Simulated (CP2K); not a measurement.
**HF (hydrogen fluoride): HF/cc-pVTZ**

Aim: the energy change on altering one bond length of HF (hydrogen fluoride) at HF/cc-pVTZ, from 2 runs. 

The calculation is run with CP2K 2026.2.

1 further run of the same task is left out (it didn't finish).

**Experimental background.**

From NIST CCCBDB, for the gas: dipole moment 1.82 D.

How close the calculation comes is told below.

## 1. Starting point

HF: 2 atoms, total charge 0, spin state singlet. SMILES: `F`. Geometry: relaxed at PBE0-D4/def2-TZVP.

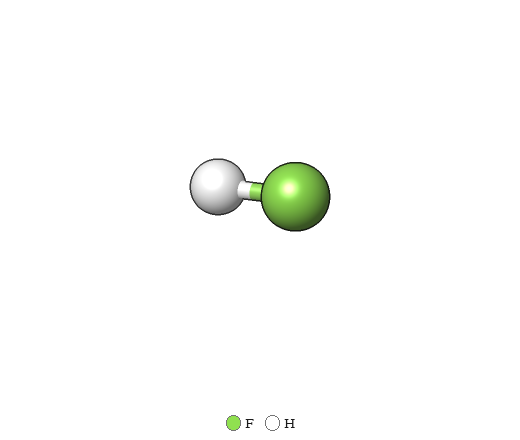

Viewed from a chosen angle; fluorine green, hydrogen white.

## 2. A single-point energy at HF/cc-pVTZ

job.inp

```
&FORCE_EVAL
    METHOD QS
    &DFT
        BASIS_SET_FILE_NAME ./cc_pvtz.basis
        POTENTIAL_FILE_NAME POTENTIAL
        &QS
            METHOD GAPW
            EPS_DEFAULT 1.0E-10
        &END QS
        &MGRID
            CUTOFF 280
            REL_CUTOFF 50
            NGRIDS 4
        &END MGRID
        &POISSON
            PERIODIC NONE
            POISSON_SOLVER MULTIPOLE
        &END POISSON
        &SCF
            SCF_GUESS ATOMIC
            EPS_SCF 1.0E-07
            MAX_SCF 100
            ADDED_MOS 10
            &DIAGONALIZATION
                ALGORITHM STANDARD
            &END DIAGONALIZATION
            &MIXING
                METHOD DIRECT_P_MIXING
                ALPHA 0.4
            &END MIXING
        &END SCF
        &XC
            &XC_FUNCTIONAL NONE
            &END XC_FUNCTIONAL
            &HF
                FRACTION 1
                &SCREENING
                    EPS_SCHWARZ 1.0E-10
                &END SCREENING
                &MEMORY
                    MAX_MEMORY 1050
                &END MEMORY
            &END HF
        &END XC
        &PRINT
            &MOMENTS
                PERIODIC F
                REFERENCE COM
                MAX_MOMENT 1
            &END MOMENTS
            &MO ON
                ENERGIES T
                OCCUPATION_NUMBERS T
                NDIGITS 6
                &EACH
                    QS_SCF 0
                &END EACH
                ADD_LAST NUMERIC
            &END MO
            &LOWDIN ON
            &END LOWDIN
            &HIRSHFELD OFF
            &END HIRSHFELD
        &END PRINT
    &END DFT
    &SUBSYS
        &CELL
            ABC 7.8 7.3 7.4
            PERIODIC NONE
        &END CELL
        &COORD
            SCALED T
            F    0.45000000   0.51980822   0.47345946
            H    0.55000000   0.48019178   0.52654054
        &END COORD
        &KIND F
            BASIS_SET cc-pVTZ
            POTENTIAL ALL
            LEBEDEV_GRID 194
            RADIAL_GRID 100
        &END KIND
        &KIND H
            BASIS_SET cc-pVTZ
            POTENTIAL ALL
            LEBEDEV_GRID 194
            RADIAL_GRID 100
        &END KIND
    &END SUBSYS
&END FORCE_EVAL
&GLOBAL
    PROJECT_NAME job
    RUN_TYPE ENERGY
    PRINT_LEVEL MEDIUM
&END GLOBAL
```

On the command line:

```sh
OMP_NUM_THREADS=1 cp2k.psmp -i job.inp -o job.out
```

The program printed:

```text
CP2K| version string:                                       CP2K version 2026.2
[...]
 GLOBAL| Method name                                                        CP2K
[...]
 GLOBAL| Run type                                                         ENERGY
[...]
 DFT| Spin restricted Kohn-Sham (RKS) calculation                            RKS
 DFT| Multiplicity                                                             1
[...]
 DFT| Charge                                                                   0
[...]
 QS| Method:                                                                GAPW
[...]
 QS| Density cutoff [a.u.]:                                                140.0
[...]
 QS| Relative density cutoff [a.u.]:                                        25.0
[...]
                             - Atoms:                                          2
[...]
                             - Spherical basis functions:                     44
[...]
 Number of electrons:                                                         10
[...]
     1 P_Mix/Diag. 0.40E+00    1.3     0.86460210       -99.8763068842 -9.99E+01
[...]
    17 DIIS/Diag.  0.12E-07    0.1     9.9366E-09      -100.0579107119  7.11E-14
  *** SCF run converged in    17 steps ***
[...]
  Overlap energy of the core charge distribution:               0.00000002274702
  Self energy of the core charge distribution:               -105.97386364366757
  Core Hamiltonian energy:                                     -4.19574974147529
  Hartree energy:                                              24.31273227417283
  Exchange-correlation energy:                                  0.00000000000000
  Hartree-Fock Exchange energy:                               -10.43784607425281
[...]
                     Mulliken Population Analysis
 #  Atom  Element  Kind  Atomic population                           Net charge
       1     F        1          9.349320                             -0.349320
       2     H        2          0.650680                              0.349320
 # Total charge                             10.000000                  0.000000
[...]
  Dipole moment [Debye]
    X=  0.1650583E+01 Y= -0.6125758E+00 Z=  0.8318366E+00  Total=      1.9472096
 ENERGY| Total FORCE_EVAL ( QS ) energy [hartree]           -100.057910711940281
[...]
```

It took 3.6 s on 1 thread of Arm Neoverse V1, shared host; peak memory 0.31 GiB.

## 3. The distorted shape, same level

qs.inp

```
&GLOBAL
  PROJECT qs
  RUN_TYPE ENERGY
  PRINT_LEVEL MEDIUM
&END GLOBAL

&FORCE_EVAL
  METHOD QUICKSTEP
  &DFT
    BASIS_SET_FILE_NAME ./cc_pvtz.basis
    POTENTIAL_FILE_NAME POTENTIAL
    &QS
      METHOD GAPW
      EPS_DEFAULT 1.0E-10
    &END QS
    &MGRID
      CUTOFF 280
      REL_CUTOFF 50
      NGRIDS 4
    &END MGRID
    &POISSON
      PERIODIC NONE
      POISSON_SOLVER MULTIPOLE
    &END POISSON
    &SCF
      SCF_GUESS ATOMIC
      EPS_SCF 1.0E-07
      MAX_SCF 100
      ADDED_MOS 3
      &DIAGONALIZATION
        ALGORITHM STANDARD
      &END DIAGONALIZATION
      &MIXING
        METHOD DIRECT_P_MIXING
        ALPHA 0.4
      &END MIXING
    &END SCF
    &XC
      &XC_FUNCTIONAL NONE
      &END XC_FUNCTIONAL
      &HF
        FRACTION 1
        &SCREENING
          EPS_SCHWARZ 1.0E-10
        &END SCREENING
        &MEMORY
          MAX_MEMORY 1050
        &END MEMORY
      &END HF
    &END XC
    &PRINT
      &MOMENTS
        PERIODIC F
        REFERENCE COM
        MAX_MOMENT 1
      &END MOMENTS
      &MO ON
        ENERGIES T
        OCCUPATION_NUMBERS T
        NDIGITS 6
        &EACH
          QS_SCF 0
        &END EACH
        ADD_LAST NUMERIC
      &END MO
      &LOWDIN ON
      &END LOWDIN
      &HIRSHFELD OFF
      &END HIRSHFELD
    &END PRINT
  &END DFT
  &SUBSYS
    &CELL
      ABC 7.9 7.3 7.5
      PERIODIC NONE
    &END CELL
    &COORD
      F      3.501481     3.816297     3.524130
      H      4.398519     3.483703     3.975870
    &END COORD
    &KIND F
      BASIS_SET cc-pVTZ
      POTENTIAL ALL
      LEBEDEV_GRID 194
      RADIAL_GRID 100
    &END KIND
    &KIND H
      BASIS_SET cc-pVTZ
      POTENTIAL ALL
      LEBEDEV_GRID 194
      RADIAL_GRID 100
    &END KIND
  &END SUBSYS
&END FORCE_EVAL
```

On the command line:

```sh
OMP_NUM_THREADS=1 cp2k.psmp -i qs.inp > qs.out 2>&1
```

The program printed:

```text
CP2K| version string:                                       CP2K version 2026.2
[...]
 GLOBAL| Method name                                                        CP2K
[...]
 GLOBAL| Run type                                                         ENERGY
[...]
 DFT| Spin restricted Kohn-Sham (RKS) calculation                            RKS
 DFT| Multiplicity                                                             1
[...]
 DFT| Charge                                                                   0
[...]
 QS| Method:                                                                GAPW
[...]
 QS| Density cutoff [a.u.]:                                                140.0
[...]
 QS| Relative density cutoff [a.u.]:                                        25.0
[...]
                             - Atoms:                                          2
[...]
                             - Spherical basis functions:                     44
[...]
 Number of electrons:                                                         10
[...]
     1 P_Mix/Diag. 0.40E+00    1.3     0.73522648       -99.7632419997 -9.98E+01
[...]
    16 DIIS/Diag.  0.35E-07    0.1     7.8370E-09      -100.0352522103  2.84E-14
  *** SCF run converged in    16 steps ***
[...]
  Overlap energy of the core charge distribution:               0.00000000006691
  Self energy of the core charge distribution:               -105.97386364366757
  Core Hamiltonian energy:                                     -4.40348730761955
  Hartree energy:                                              24.48174187516908
  Exchange-correlation energy:                                  0.00000000000000
  Hartree-Fock Exchange energy:                               -10.36868348188470
[...]
                     Mulliken Population Analysis
 #  Atom  Element  Kind  Atomic population                           Net charge
       1     F        1          9.387131                             -0.387131
       2     H        2          0.612869                              0.387131
 # Total charge                             10.000000                 -0.000000
[...]
  Dipole moment [Debye]
    X=  0.1879959E+01 Y= -0.6978075E+00 Z=  0.9473522E+00  Total=      2.2178044
 ENERGY| Total FORCE_EVAL ( QS ) energy [hartree]           -100.035252210285975
[...]
```

Run time: 3.3 s. Hardware: 1 thread of Arm Neoverse V1, shared host; peak memory 0.31 GiB.

## 4. Summary of results

At HF/cc-pVTZ:

| quantity | value |
| --- | --- |
| first shape: total energy | -100.05791 Eh |
| first shape: dipole moment | 1.95 D |
| first shape: HOMO energy | -17.49 eV |
| first shape: LUMO energy | 3.89 eV |
| first shape: HOMO–LUMO gap | 21.38 eV |
| distorted shape: total energy | -100.03525 Eh |
| distorted shape: dipole moment | 2.22 D |
| distorted shape: HOMO energy | -17.14 eV |
| distorted shape: LUMO energy | 3.17 eV |
| distorted shape: HOMO–LUMO gap | 20.30 eV |
| energy change with the F1–H2 bond stretched from 0.920 to 1.058 Å | 0.617 eV |

With the F1–H2 bond stretched from 0.920 to 1.058 Å the energy rises by 0.62 eV (14.2 kcal/mol). The first shape isn't relaxed at this level, so the change isn't measured from a minimum. The measured dipole moment is 1.82 D (NIST CCCBDB); the computed value is 0.13 D (7 %) too high.
